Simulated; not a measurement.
# The hydrogen interstitial H_i (bond centre, by C) in SiC (P6_3mc) at charge −1, part 2 of 2

Wanted: the geometry of H_i (bond centre, by C) at charge −1 in SiC (P6_3mc), and the states that it brings. We take a cell of 108 host atoms with 1 H put in.

Plane-wave PAW DFT, r2SCAN; relaxation and single points of a defect supercell at fixed charge in a uniform background.

So far. Step 2 (Relaxing the atoms, r2SCAN): Among the bonds that opened: Si89–C59 1.89 to 2.80 Å.

### 3. Single point on the relaxed structure

Level of this step: plane-wave PAW DFT, r2SCAN; single point of a charged defect supercell on the structure relaxed with r2SCAN; PAW set soft_1.

Defect states can disperse in a cell of this size, so the energy is taken again at a 2×2×2 shifted mesh, on the relaxed structure. This run also reports how far each state near the gap is spread, and the spin density at the nuclei.

The sampling is now a 2×2×2 shifted mesh.

Input file qm1_M2.point/input.yaml:

```yaml
crystal:
  checkpoint: "../qm1_M2.relax.run"
  host: checkpoint
total_charge: -1
basis:
  ecutwfc: 500
  xc_grid: 2
hamiltonian:
  xc: r2scan
  pseudopotentials: { kind: paw, paw: { folder: soft_1 } }
kpoints:
  mp_grid: { grid: [2, 2, 2], shift: [0.5, 0.5, 0.5] }
magnetization:
  spin_polarized: true
  initial_magnetization: 2
  spin_locking: { lock_magnetization: hard }
scf:
  occupations: { method: fermi_dirac, width: 0.01 }
  max_iter: 80
output:
  forces: true
  eigenvalues: true
  charged_corrections:
    epsilon: [7.09, 7.09, 7.35]
    static_epsilon: [10.43, 10.43, 10.95]
    defect_position: [0.611111, 0.388889, 0.520626]
  eigenstates: { localisation: true }
  populations: true
  efg: {}
  band_densities: [{ bands: [v1, v1] }, { bands: [c1, c1] }]
  write_density: true
  write_potential: true
  volumetric_format: npy
checkpoint:
  read: "../qm1_M2.relax.run"
  write: "../qm1_M2.point.run"
  compress: false
  write_wavefunctions: false
  write_every: 100000
```

Command:

```sh
> dft run input.yaml --threads 8 --pin off --max-ram 15073MiB --backend cpu --events-out ev --progress --plain --runs-dir out
```

Numbers of over 12 decimals in the logs are rounded to 6 here.

The program printed:

```text
[...]
crystal.checkpoint: the structure is that of <dir>, a `relax` run, at its step 11: its result, under r2scan at a charge of -1 e; 109 atoms read, 0 with a starting moment; crystal.structure_sha256 for this input is
[...]
Crystal: 109 atoms, lattice volume = 1116.095 Å³
Basis set: ecut = 500 eV, 28399 PW (Γ), exchange–correlation on 144×144×240 points (8 copies of the dense FFT grid, shifted against one another)
Bands: 327, of which v1, the nominal top of the filled ones, is band 217 counted from 1 (216 counted from 0)
Symmetry: 1 space group operations
[...]
k-points: 4 of 8 (time reversal used)
[...]
Stability of the state it starts from, as read at its close in the collinear treatment: not read, because the mixer in use, unlike msr1, does not test its closes by its own steps (another_mixer); its run was given moments
Starting moments: Σ|m| = 2 μB on 109 of 109 sites; this step starts from the density that it was given
[...]
SCF iter  11: F=-48132.496159 eV  HF=-48132.496159 eV  |F-HF|=2.60e-9  |Δ(HF+E_count)|=   3.69e-9  Δρ=6.91e-7 (↑6.91e-7 ↓6.58e-7)  dr2=1.52e-8  dr2_τ=5.88e-11  dr2_m=3.60e-10  M=2.000 μB ∫|m|=2.119 μB  ethr=9.80e-12  ⟨swp⟩=7.8  Hψ=12701  notcnv=0
SCF 1 converged in 11 iterations: F = -48132.496159 eV  dr2 = 1.52e-8
[...]
this state was not tested for a lower state beside it, because the mixer in use, unlike msr1, does not test its closes by its own steps (another_mixer; see scf.mixing.algorithm and scf.lower_state_search)
SCF converged after 11 iterations
Magnetization: 2.0000 μB (218.0000 up, 216.0000 down)
Absolute magnetization: 2.1240 μB (∫|ρ↑−ρ↓|, with the PAW one-centre terms)
[...]
Per-site moments (μB) at R_I (Å): [(0.00150722, 0.775433), (0.00257869, 0.776554), (0.00244585, 0.776915), [... 106 left out ...]
Free energy (F): -48132.496159 eV
[...]
Internal energy: -48132.493550 eV  (E = F + TS)
E sigma→0 (E₀):  -48132.494855 eV
Entropy (-TS):   -0.002609 eV (-0.024 meV/atom)
Fermi energy:    12.048901 (↑ 12.209519, ↓ 10.632335) eV
[...]
--- Forces (eV/Å), atoms counted from 1 ---
  atom   1  Si     0.02300394    -0.02329082     0.05872555
  atom   2  Si    -0.03189720     0.01131849     0.00578304
  [... 44 atoms left out ...]
  atom  47  C      0.05043150     0.05303048    -0.05465426
  [... 2 atoms left out ...]
  atom  50  Si    -0.04511460     0.03287299     0.00562563
  atom  51  Si     0.02826475    -0.02898846     0.00459094
  [... 1 atom left out ...]
  atom  53  Si     0.04198164    -0.00245672     0.02378869
  [... 5 atoms left out ...]
  atom  59  C     -0.07482438     0.02259911    -0.00693170
  [... 29 atoms left out ...]
  atom  89  Si     0.08002462    -0.06266237     0.04182406
  [... 2 atoms left out ...]
  atom  92  C      0.10582153    -0.04032591     0.00205447
  [... 2 atoms left out ...]
  atom  95  C      0.00286235    -0.05408351    -0.06891898
  [... 5 atoms left out ...]
  atom 101  Si     0.02604453    -0.03418489     0.01693582
  [... 7 atoms left out ...]
  atom 109  H      0.00731212     0.00266032     0.00043678
  max |Σ_I F_I| component: 7.28e-2 eV/Å
--- PAW observables at the nuclei: V_zz in 10²¹ V/m², potentials from the cell's mean, atoms counted from 1 ---
  [... 92 lines on atoms farther from the defect left out ...]
  atom  47  C  V_zz =    +0.687563   η = 0.1425   by run symmetry: allowed
            electrostatic potential = -418.448929 V   contact ρ = 865.735270 e/Å³   contact ρ_s (e/Å³): all electrons +0.258392, valence +0.260410
  [... 4 lines on atoms farther from the defect left out ...]
  atom  50  Si V_zz =    +0.387175   η = 0.2053   by run symmetry: allowed
[...]
atom  51  Si V_zz =    -0.655970   η = 0.4832   by run symmetry: allowed
[...]
atom  53  Si V_zz =    -0.616344   η = 0.6273   by run symmetry: allowed
[...]
atom  59  C  V_zz =    +1.877960   η = 0.0782   by run symmetry: allowed
[...]
atom  89  Si V_zz =    +3.678844   η = 0.1278   by run symmetry: allowed
[...]
atom  92  C  V_zz =    +0.426798   η = 0.6560   by run symmetry: allowed
[...]
atom  95  C  V_zz =    +0.702084   η = 0.1496   by run symmetry: allowed
[...]
atom 101  Si V_zz =    -0.589338   η = 0.6566   by run symmetry: allowed
[...]
atom 109  H  V_zz =    +3.823755   η = 0.0215   by run symmetry: allowed
[...]
F Makov-Payne    = n/a  (the rows are of the electrons' constant alone; dft place-levels tells what screens the charge)
[...]
--- Band table (eV; the first three rows and the last of 8) ---
[...]
[... further k-points left out ...]
--- Löwdin populations: 109 sites ---
  site symbol       q [e]    m [muB]
     0     Si      2.9399     0.0058
     1     Si      2.9431     0.0124
  [... 44 atoms left out ...]
    46      C      4.9778     0.0277
  [... 2 atoms left out ...]
    49     Si      2.9442     0.0304
    50     Si      2.9376     0.0141
  [... 1 atom left out ...]
    52     Si      2.9378     0.0096
  [... 5 atoms left out ...]
    58      C      4.8802     0.0404
  [... 29 atoms left out ...]
    88     Si      3.1322     0.4526
  [... 2 atoms left out ...]
    91      C      4.9755    -0.0025
  [... 2 atoms left out ...]
    94      C      4.9786     0.0283
  [... 5 atoms left out ...]
   100     Si      2.9386     0.0094
  [... 7 atoms left out ...]
   108      H      0.8685    -0.0031
  spilling = 0.010665 (of n_electrons = 434.000000)
--- Band densities, each state counted as filled ---
  window                                       electrons  max residual (eV)  cut levels
  bands: [v1, v1]                    1.000000 + 1.000000             2.4e-4           0
  bands: [c1, c1]                    1.000000 + 1.000000             2.1e-4           0
```

The job ended after 4.9 min (8 threads of Arm Neoverse V1, shared host; peak memory 11 GiB).

In the SCF lines HF is the Harris–Foulkes energy and dr2 the Hartree energy of the density residual, in eV; the loop may stop once dr2 is under the threshold and the program's other checks hold. Hψ counts applications of the Hamiltonian.

Under r2SCAN at a 2×2×2 shifted mesh the largest force component on this structure is 0.14 eV/Å, so it isn't at rest in these settings.

From eigenstates.tsv, first k-point; energies on the run's zero. The participation number counts the atoms that a state is spread over, of 109; bands count from 0.

```csv
spin,band,energy (eV),occupation,participation,largest share on,share
down,210,8.648,1.00,76.2,C70,0.02
down,211,8.766,1.00,73.8,C20,0.03
down,212,8.898,1.00,77.0,C43,0.02
down,213,8.917,1.00,72.9,C82,0.03
down,214,8.998,1.00,82.2,C108,0.02
down,215,9.120,1.00,80.7,C34,0.02
down,216,12.044,0.00,37.2,Si89,0.12
down,217,12.263,0.00,101.5,Si52,0.02
down,218,12.471,0.00,74.9,Si89,0.03
down,219,12.570,0.00,97.9,Si63,0.02
down,220,12.738,0.00,95.4,Si89,0.03
up,212,8.883,1.00,76.9,C43,0.02
up,213,8.902,1.00,73.0,C82,0.03
up,214,8.981,1.00,81.6,C108,0.02
up,215,9.106,1.00,80.2,C34,0.02
up,216,11.108,1.00,11.9,Si89,0.25
up,217,12.184,0.93,99.3,Si52,0.02
up,218,12.348,0.00,79.1,Si28,0.02
up,219,12.495,0.00,96.1,Si63,0.02
up,220,12.639,0.00,88.5,Si3,0.02
up,221,12.909,0.00,101.0,Si89,0.02
up,222,13.278,0.00,95.0,Si27,0.02
```

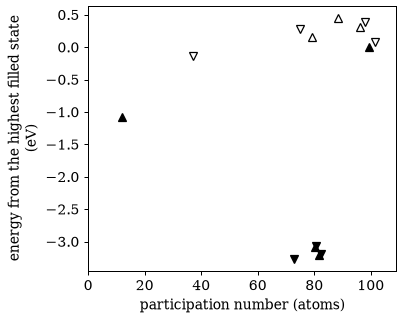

States next to the filling edge at the first k-point: energy against spread. Filled marks are occupied, open marks empty; triangles up and down are the spins.

Valence electrons by atom (Löwdin), nearest atoms first, with the excess over far atoms of the same element, which can also hold differences between inequivalent host sites (the log counts sites from 0):

```csv
atom,distance from the centre (Å),electrons,excess
H109,0.18,0.868,-
C59,1.21,4.880,-0.103
Si89,1.59,3.132,0.179
C95,2.42,4.979,-0.005
C47,2.42,4.978,-0.006
Si101,2.43,2.939,-0.014
Si53,2.43,2.938,-0.015
C92,2.44,4.975,-0.008
```

The largest moments in the atoms' spheres: Si89 0.07, C95 0.02, C47 0.02, C23 0.02, C71 0.02, C83 0.02 μB.

Isotropic hyperfine couplings from the contact spin densities (Fermi contact term with core polarisation, no dipolar part), the largest:

```csv
atom,isotope,distance from the centre (Å),contact spin density (e/Å³),A (MHz)
Si89,29Si,1.59,1.63,-107.2
Si50,29Si,2.96,0.417,-27.5
C59,13C,1.21,0.270,22.5
C95,13C,2.42,0.260,21.7
C47,13C,2.42,0.258,21.5
C23,13C,3.92,0.239,19.9
C71,13C,3.91,0.236,19.7
C83,13C,4.47,0.197,16.4
Si14,29Si,4.81,0.240,-15.8
Si62,29Si,4.80,0.237,-15.6
```

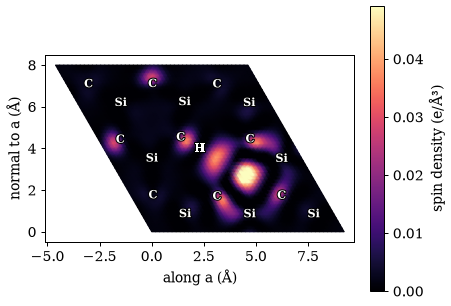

Spin density in the ab plane at fractional z = 0.521, through the centre, with atoms of Si and C and H within 0.45 Å of it.

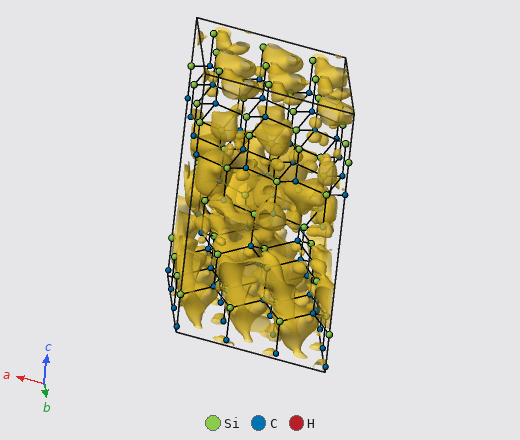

Surface of spin density = 0.0022 e/Å³, which holds about 70 % of the integral of its size. H lies hidden behind other atoms in this view.

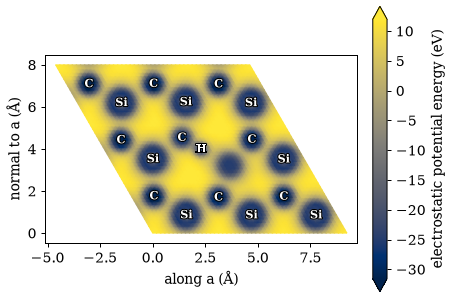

Electrostatic potential energy in the ab plane at fractional z = 0.521, through the centre, with atoms of Si and C and H within 0.45 Å of it. With pseudopotentials it is smooth inside the atoms' cores, unlike the true potential.

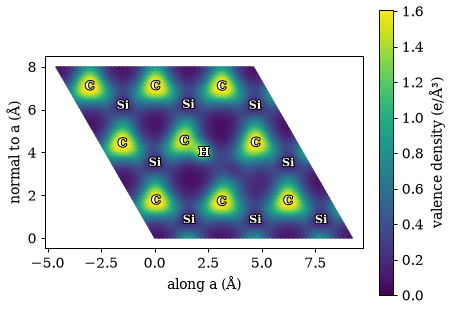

Valence density in the ab plane at fractional z = 0.521, through the centre, with atoms of Si and C and H within 0.45 Å of it. It is the smooth field of the valence electrons, not physical close to the nuclei.

From the caveats of place-levels on the r2SCAN run of this state at a 2×2×2 shifted mesh, each cut to its opening words:

- charge −1 (2 μB): it parts from the run at its places by a charge that spreads by about 3.9 Å along one vector (1.4 Å or more is wide), by its potential at epsilon [7.09, 7.09, [...]
- charge −1 (2 μB): its alignment with the host at atomic sites is doubtful: the mean over the far sites moves by -0.1033 eV from their farther parts to their nearer, more than [...]
- charge −1 (2 μB): its moments are held at its close (magnetization.spin_locking), by a field of 0.150 eV a Bohr magneton, and its energy and levels are of the state that this [...]
- charge −1 (2 μB): flagged: stability check not made

### 4. What came out

```yaml
charge: −1
total_moment: 2.00 μB, locked in the input
energy_over_the_lowest_state_of_this_charge_uncorrected: 0.36 eV
energy_gained_in_the_first_finished_relaxation_of_this_state_as_set_up: 11.15 eV, from the start as set up
largest_displacement_from_the_places_given_at_the_start: 0.65 Å
neighbours_of_h109: C 1.08, Si 1.73, Si 2.28, Si 2.39, Si 2.41, C 2.45, C 2.47 Å
states_at_the_filling_edge: filled in part
```

At charge −1 the cell relaxes by 11.15 eV from its start (a figure that depends in part on that start) in its first finished relaxation; after the last one (r2SCAN) atoms stand up to 0.65 Å from the places given at the start. place-levels (r2SCAN) holds charge −1 at 0 μB (lowest) and 2 μB (0.31 eV over the lowest), and puts (0/−1) at 2.47 eV above the valence top, with a gap of 2.37 eV. Another run of this charge, with another spin or start, lies 0.36 eV lower under r2SCAN at a 2×2×2 shifted mesh, so this is not the ground state. The energy fell by 11.155 eV from the randomly displaced start; against the sites as typed, Si89 ends farthest off, by 0.65 Å, once the mean shift is taken out. Under r2SCAN at a 2×2×2 shifted mesh, some levels at the filling edge are filled in part, under a smearing of 0.01 eV. Under r2SCAN the spin or a carrier reads as spread out; as far as it is, those hyperfine couplings shrink as the cell grows and aren't those of a centre alone. What this leaves open: r2SCAN makes the gap too small and tends to spread out bound carriers; force components of up to 0.14 eV/Å remain in a run at the final settings.

[Logs are printed without paths, hosts, clocks, repeated set-up lines and the standing remarks that a program may print on its own settings, such as how far it seeks lower states.]

[Hosts, paths, dates, database ids (printed as entryN), source tags and the programs' standing remarks are cut or masked in the printed files.]

[A defect's name tells the site on which it was built; relaxed atoms can leave that site.]

[For some hosts the program warned that the k-mesh of the response run may be too coarse for force constants and the static dielectric constant; such warnings are not shown here.]
